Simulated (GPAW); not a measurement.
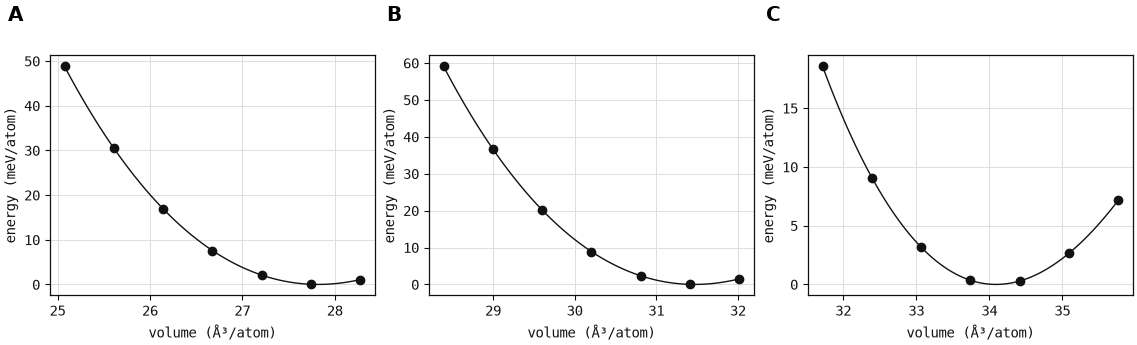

Each panel shows the energy against volume for one of these solids: AuCl, Cm (No. 8); Sb, R-3m (No. 166); SnSe, Pnma (No. 62).

How it was computed, with GPAW 26.7.0: PAW DFT in plane waves, on a grid or in atomic orbitals, no spin polarisation; energies at scaled volumes of the given cell, shape and fractions fixed, counted from the fit's minimum, third-order Birch-Murnaghan fit. Level: PBE.

Q: Match the panels to the solids.

A: A is SnSe (energy from 0.03 meV/atom to 48.83 meV/atom, V0 27.82 Å³/atom, B0 47.9 GPa); B is Sb (energy from 0.01 meV/atom to 59.11 meV/atom, V0 31.47 Å³/atom, B0 52.1 GPa); C is AuCl (energy from 0.29 meV/atom to 18.56 meV/atom, V0 34.09 Å³/atom, B0 30.9 GPa).

For AuCl, limits of the calculation: spin-orbit coupling left out, heavy elements; shape and atomic fractions are frozen while scaling, which makes layered, chain and framework solids too stiff.

For Sb, limits of the calculation: shape and atomic fractions are frozen while scaling, which makes layered, chain and framework solids too stiff.

For SnSe, limits of the calculation: shape and atomic fractions are frozen while scaling, which makes layered, chain and framework solids too stiff.

Time and hardware: 3 timed runs behind this (PBE equation of state; inputs of 2 to 8 atoms) needed 1.8 to 20 min of wall time each, on one thread of AMD EPYC 7B13 (Zen 3) or Arm Neoverse V2. The hosts were shared, so the times are rough.
